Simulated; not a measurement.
## Run report: Sn₁₅SiO₃₂, single-point calculation (part 1 of 3)

System: Sn₁₅SiO₃₂ (defect cell, 48 atoms in the cell).
Method: DFT PBE, scalar-relativistic, plane waves, PAW, spin-polarised.

The structure derives from a Materials Project entry. Figures and captions count atoms from 1; the log counts them from 0 in places.

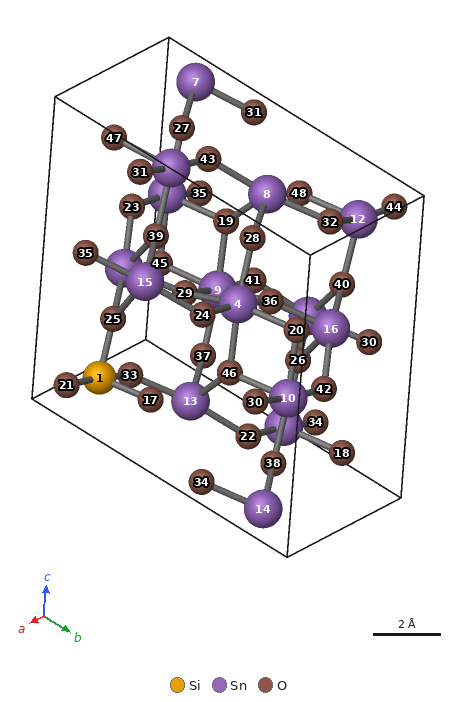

**Figure 1.** The structure as given in the input (ball-and-stick view of the cell of the calculation, seen slightly off an axis; atoms are numbered from 1 in the order of the input). An atom can appear more than once, as a periodic image.

## Input file
```yaml
crystal:
  lattice:
    - [-4.735146, 5.750912, 5.247114]
    - [4.735146, -5.750912, 5.247114]
    - [4.735146, 5.750912, -5.247114]
  atoms:
    - { symbol: Si, position: [0.7025120322, 0.1250728023, 0.0775265486], spin: 0.2 }
    - { symbol: Sn, position: [0.2049061649, 0.6250685444, 0.0798921614] }
    - { symbol: Sn, position: [0.212381231, 0.1250816193, 0.5873742768] }
    - { symbol: Sn, position: [0.710075289, 0.625078024, 0.5850710483] }
    - { symbol: Sn, position: [0.5483064103, 0.1229948609, 0.407915677] }
    - { symbol: Sn, position: [0.0357379521, 0.6148580932, 0.407229943] }
    - { symbol: Sn, position: [0.0350067721, 0.1271530209, 0.9253818546] }
    - { symbol: Sn, position: [0.5424639081, 0.6352877458, 0.9209463154] }
    - { symbol: Sn, position: [0.2959801863, 0.3755630083, 0.4196912916] }
    - { symbol: Sn, position: [0.7942173532, 0.8745924895, 0.4204870523] }
    - { symbol: Sn, position: [0.7862352069, 0.3673549146, 0.9147034962] }
    - { symbol: Sn, position: [0.2974381743, 0.882780584, 0.9189431817] }
    - { symbol: Sn, position: [0.4596035945, 0.3730059229, 0.08211366] }
    - { symbol: Sn, position: [0.9533576351, 0.8776367822, 0.0870731478] }
    - { symbol: Sn, position: [0.9595205792, 0.3725123815, 0.5757816737] }
    - { symbol: Sn, position: [0.459191695, 0.8771486868, 0.5866652326] }
    - { symbol: O, position: [0.8292953081, 0.3745036252, 0.1606201079], spin: 0.2 }
    - { symbol: O, position: [0.3401705416, 0.9058312147, 0.1667098759] }
    - { symbol: O, position: [0.3435646668, 0.4076224966, 0.6721052671] }
    - { symbol: O, position: [0.8411722073, 0.905722227, 0.6717697936] }
    - { symbol: O, position: [0.8808544755, 0.0772810236, 0.0626182994], spin: 0.2 }
    - { symbol: O, position: [0.4075113477, 0.578133943, 0.0628663511] }
    - { symbol: O, position: [0.4146511406, 0.0802278889, 0.5633969102] }
    - { symbol: O, position: [0.9111181234, 0.5784457034, 0.5644741281] }
    - { symbol: O, position: [0.7354099229, 0.1728431988, 0.3036252661], spin: 0.2 }
    - { symbol: O, position: [0.2348227373, 0.6720333368, 0.329446184] }
    - { symbol: O, position: [0.2332546027, 0.1699191332, 0.8344899399] }
    - { symbol: O, position: [0.7361187097, 0.6716959126, 0.8327383101] }
    - { symbol: O, position: [0.5161292282, 0.3444285559, 0.4355129113] }
    - { symbol: O, position: [0.0145761337, 0.8425348815, 0.436014687] }
    - { symbol: O, position: [0.0109559564, 0.3443087219, 0.9344003173] }
    - { symbol: O, position: [0.536185273, 0.8756298725, 0.9548396214], spin: 0.2 }
    - { symbol: O, position: [0.5036778088, 0.1580617585, 0.064204868], spin: 0.2 }
    - { symbol: O, position: [0.9805873674, 0.6507922402, 0.062900123] }
    - { symbol: O, position: [0.9875217901, 0.1542861836, 0.5619983588] }
    - { symbol: O, position: [0.4881708081, 0.6562545774, 0.5664965157] }
    - { symbol: O, position: [0.2643316655, 0.3271202687, 0.170263112] }
    - { symbol: O, position: [0.7622059035, 0.8242423634, 0.1718707996] }
    - { symbol: O, position: [0.7659594888, 0.3214630573, 0.6617804045] }
    - { symbol: O, position: [0.2618790549, 0.826201552, 0.6668507419] }
    - { symbol: O, position: [0.0976929078, 0.4258855343, 0.4379990267] }
    - { symbol: O, position: [0.5932348915, 0.9230398963, 0.4372823616] }
    - { symbol: O, position: [0.5907204357, 0.4239314136, 0.9357285778] }
    - { symbol: O, position: [0.0904150562, 0.9286868834, 0.944565431] }
    - { symbol: O, position: [0.1578007647, 0.0958619199, 0.3332991176] }
    - { symbol: O, position: [0.6603200578, 0.5939043045, 0.3319931223] }
    - { symbol: O, position: [0.6561959603, 0.0920877927, 0.8456767844], spin: 0.2 }
    - { symbol: O, position: [0.1622084053, 0.5993415724, 0.8298493791] }
magnetization:
  spin_polarized: true
basis:
  ecutwfc: 420
  fft_grid_basis: typed
kpoints:
  mp_grid: { grid: [2, 2, 2] }
hamiltonian:
  xc: pbe
  pseudopotentials: { kind: paw }
scf:
  occupations: { method: gaussian, width: 0.05 }
output:
  forces: true
  stress: false
  eigenvalues: true
  bader: true
  write_density: true
  volumetric_format: npy
  populations: true
```

Run on 4 threads of Arm Neoverse N1, 98 GiB of memory available, shared host.

Launch command:
```bash
dft run input.yaml --threads 4 --pin off --max-ram 10240MiB --backend cpu --events-out ev --progress --plain --runs-dir out
```

## Output
```
Engine: dft, aarch64-unknown-linux-gnu
Pseudopotentials: kind: paw
Pseudopotential: Si, paw, valence charge 4, recommended cutoff 420 eV (normal), Si.paw
Pseudopotential: Sn, paw, valence charge 14, recommended cutoff 420 eV (normal), Sn.paw
Pseudopotential: O, paw, valence charge 6, recommended cutoff 420 eV (normal), O.paw
Functional definition: PBE
  parameter kappa = 0.804
  parameter beta = 0.06672455060314922
  exchange = pbe_x(kappa = kappa, mu = beta*pi^2/3)
  correlation = pbe_c(beta = beta)
Crystal: 48 atoms, lattice volume = 571.545 Å³
Basis set: ecut = 420 eV, 11169 PW (Γ), exchange–correlation on 128×128×128 points (8 copies of the dense FFT grid, shifted against one another)
Bands: 252, of which v1, the nominal top of the filled ones, is band 203 counted from 1 (202 counted from 0)
Symmetry: 1 space group operations
Space group: P1 (ITA 1), of the structure as read, at distance tolerance 8.3e-5 Å
Magnetic group: BNS 1.1 (UNI 1), of the structure as read, at distance tolerance 8.3e-5 Å
k-points: 8
Non-local potential: Si, projectors of the file, l = 0: 2, l = 1: 2, l = 2: 2
Non-local potential: Sn, projectors of the file, l = 0: 2, l = 1: 2, l = 2: 2, l = 3: 2
Non-local potential: O, projectors of the file, l = 0: 2, l = 1: 2, l = 2: 1
PAW form: soft (Blöchl's): semilocal exchange-correlation on the pseudo side does not see the compensation charge
PAW one-centre angular grid: Si, 110 points (default); XC on 64 Gauss nodes
PAW one-centre angular grid: Sn, 590 points (default); XC on 64 Gauss nodes
PAW one-centre angular grid: O, 110 points (default); XC on 64 Gauss nodes
Initial density: superposition of atomic densities (chi_scale 0.1, normalization cell, long waves kept (reshape's long-wave potential 0.22 eV rms))
Starting moments: Σ|m| = 1.4 μB on 7 of 48 sites
Initial wavefunctions: pseudopotential atomic-orbital guess
Functional: x = pbe(κ = 0.804, μ = 0.2195149727645171), c = pbe(β = 0.06672455060314922)
SCF iter   1: F=—  HF=-109164.568702 eV  |F-HF|=—  |Δ(HF+E_count)|=         —  Δρ=4.50e-2 (↑4.32e-2 ↓4.50e-2)  dr2=3.28e1  dr2_m=1.68e-1  M=0.000 μB ∫|m|=0.297 μB  β_m=0.30  ethr=3.10e-3  ⟨swp⟩=5.0  Hψ=15206  notcnv=0  defer=342
preconditioner: auto → Resta (q_TF=auto, 2.577 Å⁻¹)  ε∞=3.5  [insulator: Δε(μ)=0.962 eV  Ē_g=19.784 eV  σ=0.050 eV  W_gap=1.00  n_scr=166 (ndim 8)  ℏωp=31.3 eV  f_vac=0.000  D(μ)=0.00/eV (n_scr^D=0)  ε∞_Penn≈3.5]
spin=Collinear: Resta preconditioning applied to the charge; magnetization (m = ρ↑ − ρ↓) channel mixes plain (no charge-response kernel on spin).
SCF iter   2: F=—  HF=-109158.716818 eV  |F-HF|=—  |Δ(HF+E_count)|=    5.85e0  Δρ=2.85e-2 (↑2.78e-2 ↓2.85e-2)  dr2=1.16e1  dr2_m=9.18e-2  M=0.000 μB ∫|m|=0.232 μB  β_m=0.30  ethr=3.10e-3  ⟨swp⟩=2.5  Hψ=5978  notcnv=0  defer=678
SCF iter   3: F=—  HF=-109156.310022 eV  |F-HF|=—  |Δ(HF+E_count)|=    2.41e0  Δρ=1.34e-2 (↑1.34e-2 ↓1.28e-2)  dr2=1.65e0  dr2_m=5.10e-2  M=0.000 μB ∫|m|=0.182 μB  β_m=0.30  ethr=2.85e-3  ⟨swp⟩=2.0  Hψ=4996  notcnv=0  defer=678
SCF iter   4: F=—  HF=-109156.104349 eV  |F-HF|=—  |Δ(HF+E_count)|=   2.06e-1  Δρ=3.40e-3 (↑3.40e-3 ↓2.99e-3)  dr2=7.56e-2  dr2_m=2.84e-2  M=0.000 μB ∫|m|=0.137 μB  β_m=0.30  ethr=4.06e-4  ⟨swp⟩=2.8  Hψ=7858  notcnv=0  defer=680
SCF iter   5: F=—  HF=-109156.126841 eV  |F-HF|=—  |Δ(HF+E_count)|=   2.25e-2  Δρ=2.43e-3 (↑2.43e-3 ↓2.31e-3)  dr2=3.78e-2  dr2_m=1.59e-2  M=0.000 μB ∫|m|=0.108 μB  β_m=0.30  ethr=1.86e-5  ⟨swp⟩=1.0  Hψ=3352  notcnv=0  defer=680
SCF iter   6: F=—  HF=-109156.162456 eV  |F-HF|=—  |Δ(HF+E_count)|=   3.56e-2  Δρ=1.52e-3 (↑1.25e-3 ↓1.52e-3)  dr2=3.34e-3  dr2_m=8.97e-3  M=0.000 μB ∫|m|=0.085 μB  β_m=0.30  ethr=9.32e-6  ⟨swp⟩=2.0  Hψ=6602  notcnv=0  defer=680
SCF iter   7: F=—  HF=-109156.165638 eV  |F-HF|=—  |Δ(HF+E_count)|=   3.18e-3  Δρ=1.02e-3 (↑1.01e-3 ↓1.02e-3)  dr2=9.12e-4  dr2_m=5.12e-3  M=0.000 μB ∫|m|=0.068 μB  β_m=0.30  ethr=8.23e-7  ⟨swp⟩=2.3  Hψ=5592  notcnv=0  defer=680
Mixer restart at iter 7: flushing history
spin-set hold released at iteration 7 (site moments contracting): the magnetisation degrees of freedom join the quasi-Newton model from the next iteration; the mixer history was flushed
SCF iter   8: F=—  HF=-109156.166646 eV  |F-HF|=—  |Δ(HF+E_count)|=   1.01e-3  Δρ=7.81e-4 (↑7.56e-4 ↓7.81e-4)  dr2=5.10e-4  dr2_m=2.94e-3  M=0.000 μB ∫|m|=0.054 μB  β_m=0.65  ethr=2.25e-7  ⟨swp⟩=2.0  Hψ=4887  notcnv=0  defer=680
SCF iter   9: F=—  HF=-109156.168388 eV  |F-HF|=—  |Δ(HF+E_count)|=   1.74e-3  Δρ=1.04e-4 (↑1.04e-4 ↓5.00e-5)  dr2=3.82e-5  dr2_m=2.52e-5  M=0.000 μB ∫|m|=0.009 μB  β_m=0.70  ethr=1.26e-7  ⟨swp⟩=2.6  Hψ=7564  notcnv=0  defer=680
SCF iter  10: F=—  HF=-109156.168471 eV  |F-HF|=—  |Δ(HF+E_count)|=   8.35e-5  Δρ=4.38e-5 (↑2.41e-5 ↓4.38e-5)  dr2=2.04e-5  dr2_m=1.74e-6  M=0.000 μB ∫|m|=0.003 μB  β_m=0.66  ethr=9.40e-9  ⟨swp⟩=2.1  Hψ=5492  notcnv=0  defer=680
SCF iter  11: F=—  HF=-109156.168474 eV  |F-HF|=—  |Δ(HF+E_count)|=   3.15e-6  Δρ=1.42e-5 (↑1.42e-5 ↓9.89e-6)  dr2=2.20e-6  dr2_m=3.40e-7  M=0.000 μB ∫|m|=0.001 μB  β_m=0.77  ethr=5.02e-9  ⟨swp⟩=2.0  Hψ=5253  notcnv=0  defer=680
SCF iter  12: F=—  HF=-109156.168477 eV  |F-HF|=—  |Δ(HF+E_count)|=   2.76e-6  Δρ=6.29e-6 (↑5.60e-6 ↓6.29e-6)  dr2=6.06e-7  dr2_m=5.02e-9  M=0.000 μB ∫|m|=0.000 μB  β_m=0.67  ethr=5.41e-10  ⟨swp⟩=2.0  Hψ=5400  notcnv=0  defer=680
SCF iter  13: F=—  HF=-109156.168477 eV  |F-HF|=—  |Δ(HF+E_count)|=   1.32e-7  Δρ=1.56e-6 (↑1.56e-6 ↓1.43e-6)  dr2=3.78e-8  dr2_m=5.13e-9  M=0.000 μB ∫|m|=0.000 μB  β_m=0.84  ethr=2.46e-11  ⟨swp⟩=12.6  Hψ=23369  notcnv=0
SCF iter  14: F=—  HF=-109156.168477 eV  |F-HF|=—  |Δ(HF+E_count)|=   6.53e-8  Δρ=1.22e-6 (↑1.04e-6 ↓1.22e-6)  dr2=2.35e-8  dr2_m=6.51e-10  M=0.000 μB ∫|m|=0.000 μB  β_m=0.72  ethr=9.32e-12  ⟨swp⟩=3.4  Hψ=8921  notcnv=0
SCF iter  15: F=-109156.168477 eV  HF=-109156.168477 eV  |F-HF|=1.89e-10  |Δ(HF+E_count)|=  1.02e-10  Δρ=2.34e-7 (↑2.34e-7 ↓1.95e-7)  dr2=6.17e-10  dr2_m=1.06e-10  M=0.000 μB ∫|m|=0.000 μB  ethr=5.79e-12  ⟨swp⟩=3.0  Hψ=8670  notcnv=0
SCF 1 converged in 15 iterations: F = -109156.168477 eV  dr2 = 6.17e-10
  greatest PAW one-centre occupation: 0.996 electrons in one spin orbital (limit 2), on the Sn atom at site 8 (counted from 0), in its partial waves of l = 2
```

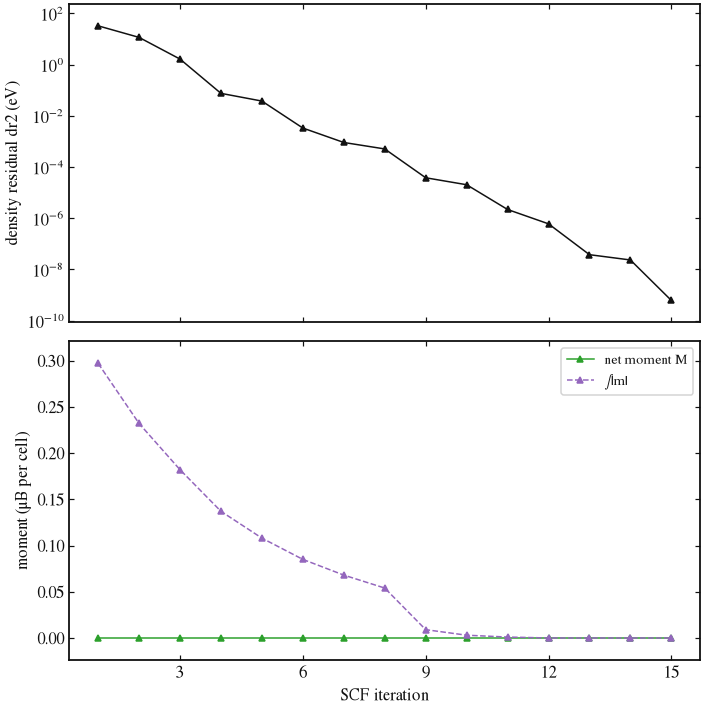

**Figure 2.** Convergence of the self-consistent field: density residual dr2 and magnetic moment against the SCF iteration. The residual falls at every step. The net moment stays at 0.0 μB per cell, and ∫|m| falls to zero.

```
WARN: the starting moments were not kept: the SCF closed with an absolute magnetisation of 2.2e-5 μB, where they sum to 1.4 μB in size (7 sites). That is at most 0.1 of that sum. Measured as dr2_m measures the in/out step, that magnetisation stands 3.0e-11 eV from none, at or under the dr2_threshold of 1.0e-7 eV: it is no larger than a step whose dr2_m would equal this threshold. The system may hold no moment; this SCF shows only that its start led to no more than that. To try another start: raise the starting moments (crystal.atoms[].spin, magnetization.per_species, magnetization.initial_magnetization, or on a non-collinear deck that types none of these the spinor_matrix: blocks that start its atoms; where the total moment is fixed, keep their sum and leave initial_magnetization as it is; typed ones take the place of any that the run laid by itself, positive ones on a crystal's lanthanoids without a Hubbard term where scf.initial_density.shell_occupations: [] is typed) or, if the notice of its spin-set hold's release reads "site moments contracting" or "site moments show no strong build", lengthen the hold (scf.mixing.spin_hold: { on: { confirm: 4 } }). Each may lead to a state that holds a moment. A second SCF, from the converged charge density, with the starting moments and any scf.initial_density.shell_occupations laid on it anew, would have followed, and was not run: the deck does not ask for one (magnetization.retry_lost_moments is false, the default). To let it run, set magnetization.retry_lost_moments: true and run the deck again, where that key's refused combinations let it; where memory then withholds it, that run's warning says so.
SCF converged after 15 iterations
Magnetization: 0.0000 μB (203.0000 up, 203.0000 down)
Absolute magnetization: 0.0000 μB (∫|ρ↑−ρ↓|, with the PAW one-centre terms)
Spin contamination: 0.0000 ħ² per cell (⟨S²⟩ above its minimum at these occupations)
```

The run behind this (48 atoms in its input) took 5.6 min on 4 threads of Arm Neoverse N1. The machine was shared with other jobs. The program was a development build.
